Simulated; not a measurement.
# Field-gradient calculation of Ru

- system: Ru (P-1, 2 atoms in the cell)
- method: DFT, PBEsol, PAW with the program's default frozen-core files, scalar-relativistic, no spin polarisation

The structure derives from an entry of the Crystallography Open Database. It belongs to a series of runs on one base structure; here: equal xy, yz and zx shear strains of -3 %, PAW files. Figures and captions count atoms from 1; the log counts them from 0 in places.

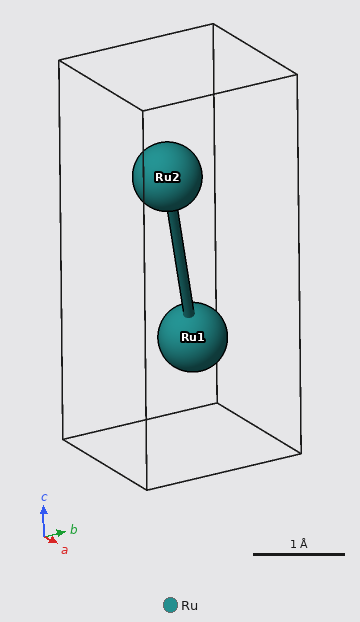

*The structure (ball-and-stick view of the cell of the calculation, seen slightly off an axis; atoms are numbered from 1 in the order of the input).*

Near neighbours in the crystal (not all of them lie inside the picture): Ru has 12 Ru at 2.59 to 2.74 Å.

Key numbers

```tsv
quantity	value
outcome	converged
space group (tolerance 0.01 Å)	P-1 (2)
electrons treated	32
free energy	−11632.9498 eV
Fermi energy	23.390 eV
pressure	−5.40 GPa
field gradient V_zz (10²¹ V/m²)	Ru −1.51, Ru −1.51
largest force (length of the vector)	0.143 eV/Å
hardware	1 thread of Intel Xeon (Sapphire Rapids), 64 GiB of memory available, shared host
wall time	14 s
peak memory	0.66 GiB
```

Notes

The program warns: the field gradients leave out spin–orbit coupling. The cell is under a tension of 5.4 GPa at this level, so it is not at its equilibrium volume.

Input
```yaml
crystal:
  lattice:
    - [2.7057993342, -0.04058699, -0.04058699]
    - [-1.3880490315, 2.363584456, -0.0148558694]
    - [-0.0642285, -0.0642285, 4.2819]
  atoms:
    - { symbol: Ru, position: [0.3333333333, 0.6666666667, 0.25] }
    - { symbol: Ru, position: [0.6666666667, 0.3333333333, 0.75] }
kpoints:
  mp_grid: { grid: [14, 14, 8] }
scf:
  occupations: { method: fermi_dirac, width: 0.03 }
hamiltonian:
  xc: pbesol
  pseudopotentials: { kind: paw }
output:
  forces: true
  stress: true
  eigenvalues: true
  efg: { contact_densities: true }
```

Launch command:
```bash
dft run input.yaml --threads 1 --pin off --max-ram 3072MiB --backend cpu --events-out ev --progress --plain --runs-dir out
```

What the program printed
```
Ru: output.efg is read without spin–orbit coupling, which moves field gradients at and beside such atoms by some per cent and up to a factor of two; PAW files take it under magnetization.noncollinear and magnetization.spin_orbit
Engine: dft, x86_64-unknown-linux-gnu
Pseudopotentials: kind: paw
Pseudopotential: Ru, paw, valence charge 16, recommended cutoff 420 eV (normal), Ru.paw
Functional definition: PBEsol
  exchange = pbesol_x
  correlation = pbesol_c
Crystal: 2 atoms, lattice volume = 27.131 Å³
Basis set: ecut = 420 eV, 539 PW (Γ), exchange–correlation on 40×40×60 points (8 copies of the dense FFT grid, shifted against one another)
Bands: 20, of which v1, the nominal top of the filled ones, is band 16 counted from 1 (15 counted from 0)
Symmetry: 2 space group operations
Space group: P-1 (ITA 2), of the structure as read, at distance tolerance 3.0e-5 Å
k-points: 788 of 1568
Non-local potential: Ru, projectors of the file, l = 0: 3, l = 1: 2, l = 2: 2, l = 3: 1
PAW form: soft (Blöchl's): semilocal exchange-correlation on the pseudo side does not see the compensation charge
PAW frozen core: Ru, regenerated for the run's functional, and the local potential with it (the file was generated under x = pbe(κ = 0.804, μ = 0.2195149727645171), c = pbe(β = 0.06672455060314922))
PAW one-centre angular grid: Ru, 590 points (default); XC on 64 Gauss nodes
Initial density: superposition of atomic densities (neutral atoms: chi_scale 0, normalization atom), corrected by the library's trained network
Initial wavefunctions: pseudopotential atomic-orbital guess
Functional: x = pbesol(κ = 0.804, μ = 0.12345679012345678), c = pbesol(β = 0.046)
SCF iter   1: F=—  HF=-11632.953972 eV  |F-HF|=—  |Δ(HF+E_count)|=         —  Δρ=1.11e-2  dr2=2.07e-2  ethr=1.77e-3  ⟨swp⟩=5.2  Hψ=62354  notcnv=0
preconditioner: auto → none  [metal: Δε(μ)=0.003 eV  Ē_g=5.875 eV  σ=0.030 eV  W_gap=0.02  n_scr=8 (ndim 8)  ℏωp=28.5 eV  f_vac=0.000  D(μ)=2.27/eV (n_scr^D=22)  sad-step TF]
SCF iter   2: F=—  HF=-11632.950816 eV  |F-HF|=—  |Δ(HF+E_count)|=   3.16e-3  Δρ=5.73e-3  dr2=5.24e-3  ethr=6.48e-5  ⟨swp⟩=2.0  Hψ=37714  notcnv=0  defer=73
SCF iter   3: F=—  HF=-11632.949796 eV  |F-HF|=—  |Δ(HF+E_count)|=   1.02e-3  Δρ=3.65e-4  dr2=1.05e-5  ethr=1.64e-5  ⟨swp⟩=2.0  Hψ=25010  notcnv=0  defer=73
SCF iter   4: F=—  HF=-11632.949787 eV  |F-HF|=—  |Δ(HF+E_count)|=   9.16e-6  Δρ=8.06e-5  dr2=1.06e-6  ethr=3.28e-8  ⟨swp⟩=2.0  Hψ=28320  notcnv=0  defer=73
SCF iter   5: F=—  HF=-11632.949786 eV  |F-HF|=—  |Δ(HF+E_count)|=   6.49e-8  Δρ=2.91e-5  dr2=4.01e-7  ethr=3.31e-9  ⟨swp⟩=2.0  Hψ=25601  notcnv=0  defer=73
SCF iter   6: F=—  HF=-11632.949786 eV  |F-HF|=—  |Δ(HF+E_count)|=   8.71e-8  Δρ=1.23e-5  dr2=1.03e-7  ethr=1.25e-9  ⟨swp⟩=2.0  Hψ=22085  notcnv=0  defer=73
SCF iter   7: F=-11632.949786 eV  HF=-11632.949786 eV  |F-HF|=2.54e-9  |Δ(HF+E_count)|=   2.54e-8  Δρ=3.33e-6  dr2=3.67e-9  ethr=3.13e-10  ⟨swp⟩=4.3  Hψ=51322  notcnv=0
SCF 1 converged in 7 iterations: F = -11632.949786 eV  dr2 = 3.67e-9
  greatest PAW one-centre occupation: 0.998 electrons in one spin orbital (limit 2), on the Ru atom at site 1 (counted from 0), in its partial waves of l = 0
SCF converged after 7 iterations
Free energy (F): -11632.949786 eV
Harris-Foulkes:  -11632.949786 eV  (|F-HF|=2.54e-9)
Internal energy: -11632.943287 eV  (E = F + TS)
E sigma→0 (E₀):  -11632.946537 eV
Entropy (-TS):   -0.006499 eV (-3.250 meV/atom)
Fermi energy:    23.390395 eV
--- Per-component energies (eV) ---
  E_band       = -109.474546
  E_kinetic    = 1027.981511
  E_local      = -2515.617184  (includes V_loc(G=0)·N_el)
  E_nonlocal   = 689.267121
  E_hartree    = 805.484240
  E_xc         = -379.064168
  E_vxc        = -477.518326  (∫ρ·V_xc dr)
  E_paw        = -6798.701619  (= ΣΔE_a)
  E_vpaw       = -444.556881  (= ΣTr[D̂ρ^β])
  E_aug_tail   = -0.000410  (compensation charges beyond the density's cutoff)
  E_ewald      = -4462.799370
  E_core_change = 0.506592  (= ΣΔE_core)
  E_smearing   = -0.006499  (= −TS)
  E_closure    = 0.000000  (closes the sum)
  Σ components = -11632.949786   (vs F -11632.949786, Δ=0.00e0)
--- Forces (eV/Å), atoms counted from 1 ---
  atom   1  Ru     0.13692314    -0.00621687     0.03991574
  atom   2  Ru    -0.13692314     0.00621687    -0.03991574
  max |Σ_I F_I| component: 0.00e0 eV/Å
--- Stress (GPa, compression-positive) ---
       -4.893629       6.110123       5.918401
        6.110123      -4.709952       5.955979
        5.918400       5.955978      -6.608272
  P = ⅓ Tr σ = -5.4040 GPa (-54.040 kbar)
--- PAW observables at the nuclei: V_zz in 10²¹ V/m², potentials from the cell's mean, atoms counted from 1 ---
  atom   1  Ru V_zz =    -1.512433   η = 0.0652   by run symmetry: allowed
            electrostatic potential = -6805.294280 V   contact ρ = 718383.782287 e/Å³
  atom   2  Ru V_zz =    -1.512433   η = 0.0652   by run symmetry: allowed
            electrostatic potential = -6805.294280 V   contact ρ = 718383.782287 e/Å³
--- Band table (eV; the first three rows and the last of 788) ---
  k-point 0: bands = ["-49.6665", "-49.4566", "-20.1885", "-19.2474", "-19.2167", "-19.0769", "-19.0665", "-18.9990", "15.3380", "17.1595", "20.5162", "20.9004", "21.0751", "21.2360", "21.7092", "21.9570", "22.1350", "24.5222", "24.6416", "24.6431"]
  k-point 1: bands = ["-49.6587", "-49.4647", "-20.1460", "-19.2414", "-19.2108", "-19.0884", "-19.0827", "-19.0301", "15.5133", "17.2157", "20.4304", "20.7387", "21.0633", "21.1373", "21.6177", "22.1674", "22.3510", "24.0657", "24.5370", "24.6610"]
  k-point 2: bands = ["-49.6362", "-49.4878", "-20.0240", "-19.2266", "-19.2032", "-19.1894", "-19.0999", "-19.0669", "16.0062", "17.3533", "20.3067", "20.5052", "20.8887", "20.9574", "21.3736", "22.6697", "22.7951", "22.8588", "24.5132", "24.6350"]
  k-point 787: bands = ["-49.4678", "-49.4584", "-20.0686", "-20.0592", "-19.3335", "-19.2950", "-19.2909", "-19.2892", "17.3010", "17.3014", "18.7889", "18.8349", "22.4546", "22.4906", "23.7522", "23.7952", "25.0290", "25.0670", "26.6064", "26.6942"]
```

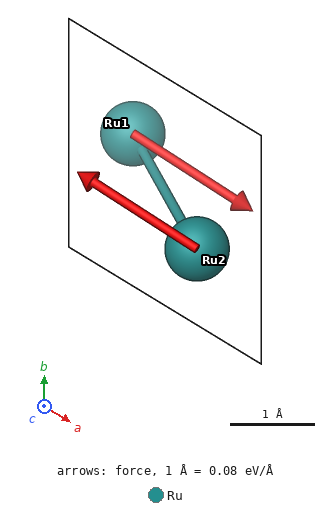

*Forces on the atoms as red arrows (ball-and-stick view of the cell of the calculation, along the c axis; atoms are numbered from 1 in the order of the input).*

The largest act on Ru1, Ru2 (0.14 eV/Å). The geometry is not a stationary point of this energy.
